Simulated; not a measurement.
# KF: phonon dispersion

Carobbiite (KF), cubic, space group Fm3̄m (No. 225), with a = 5.162 Å. Frequencies computed with LDA by linear response on a 4 × 4 × 4 mesh of wavevectors (a plane-wave cutoff of 420 eV and 8 × 8 × 8 k-points), at the computed lattice constants. The density of states beside it is slightly smoothed.

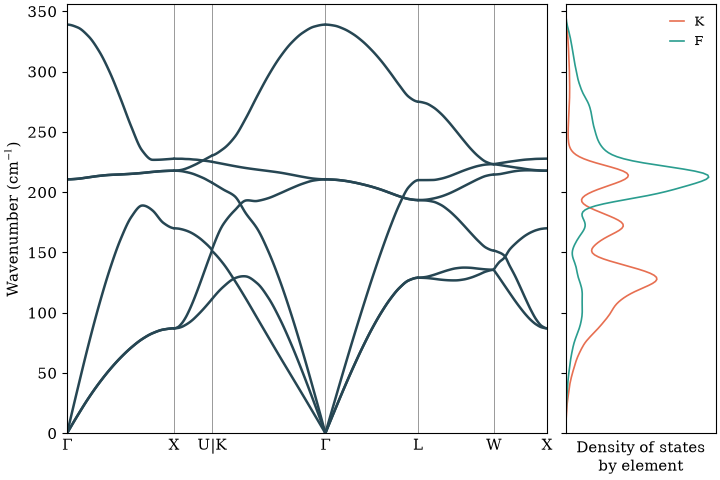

Six branches are drawn, three for each of the two atoms of the primitive cell. The highest frequency on these lines is 339 cm⁻¹, at Γ. In the lowest 30 % of the frequency range K has 71 % of the density of states, in the highest quarter F has 82 %. The density of states peaks near 212 cm⁻¹; half of all modes lie below 190 cm⁻¹. The slopes of the acoustic branches next to Γ give speeds of sound towards X of 2.3 km/s for the two transverse waves and 5.8 km/s for the longitudinal one. Along Γ–X, for example, the two lowest branches coincide: they are the transverse acoustic pair, which reaches 87.0 cm⁻¹ at X. With these modes the heat capacity at 300 K is 94 % of the Dulong–Petit value. The LO–TO splitting is included. It puts the highest mode at Γ, approached from X, at 339 cm⁻¹; without it all modes there would lie at 211 cm⁻¹ or below.

| point | frequencies (cm⁻¹) |
| --- | --- |
| Γ | 0.0 (3×), 211 (2×), 339 |
| X | 87.0 (2×), 170, 218 (2×), 228 |
| U, K | 111, 151, 152, 208, 225, 230 |
| L | 129 (2×), 193 (2×), 210, 275 |
| W | 136 (2×), 152, 215, 223 (2×) |

Measured cost: 46 s on 4 threads of Arm Neoverse V1, shared host (DFPT phonons, LDA, KF, 2 atoms, k-mesh 8×8×8, cutoff 420 eV, q-mesh 4×4×4).
